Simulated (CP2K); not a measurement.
System: NbRu, space group Pm-3m (No. 221).

The given structure:
```cif
data_structure
_symmetry_space_group_name_H-M 'P 1'
_symmetry_Int_Tables_number 1
_cell_length_a 3.1840
_cell_length_b 3.1840
_cell_length_c 3.1840
_cell_angle_alpha 90.000
_cell_angle_beta 90.000
_cell_angle_gamma 90.000
_cell_volume 32.28
loop_
_atom_site_label
_atom_site_type_symbol
_atom_site_fract_x
_atom_site_fract_y
_atom_site_fract_z
_atom_site_occupancy
Ru1 Ru 0.50000 0.50000 0.50000 1
Nb1 Nb 0.00000 0.00000 0.00000 1
```

How it was computed, with CP2K 2026.2: DFT in Gaussian orbitals with a plane-wave density, no spin polarisation; energies at scaled volumes of the given cell, shape and fractions fixed, counted from the fit's minimum, third-order Birch-Murnaghan fit. Level: PBE.

- k mesh: 8×8×8
- occupations: Fermi–Dirac
- smearing width: 0.05 eV
- potentials: GTH PBE with UZH TZVP basis
- density cutoff: 6123 eV
- program settings: ngrids 5, basis sets Ru TZVP-MOLOPT-PBE-GTH-q16, basis sets Nb TZVP-MOLOPT-PBE-GTH-q13, cutoff ry 450 Ry, rel cutoff ry 60 Ry

Predict the energy and pressure against volume. The volume takes the values 15.17, 15.49, 15.82, 16.14, 16.46, 16.79, 17.11 Å³/atom.

A third-order Birch–Murnaghan fit gives V0 = 16.13 Å³/atom, B0 = 229 GPa and B′ = 4.4. The energy is 45.18 meV/atom at volume 15.17 Å³/atom and 38.45 meV/atom at 17.11 Å³/atom; the lowest computed point is at volume 16.14 Å³/atom (0.01 meV/atom), in a single well. The pressure falls from 16.01 GPa at volume 15.17 Å³/atom to −11.91 GPa at 17.11 Å³/atom, and changes sign near 16.13 Å³/atom.

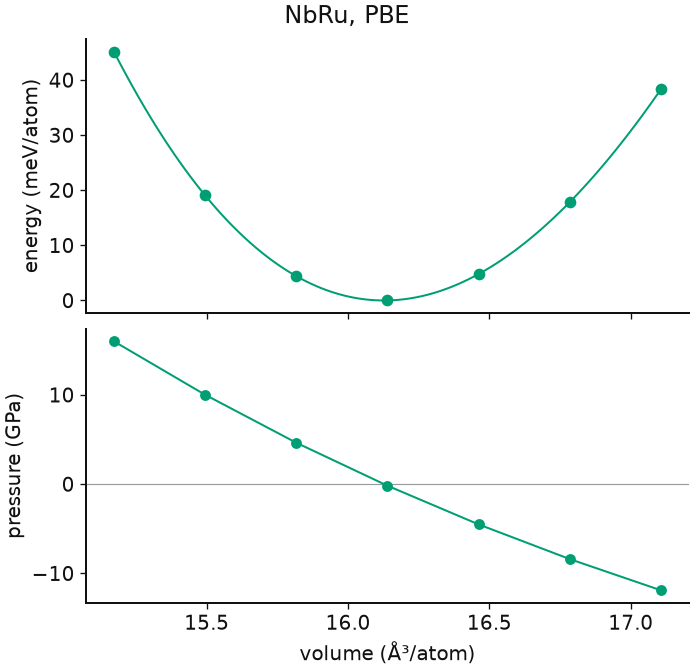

Run time: the PBE equation of state behind this (2 atoms in its input) took 9.7 min of wall time on one thread of Intel Xeon 6975P-C (Granite Rapids). The host was shared with other jobs.
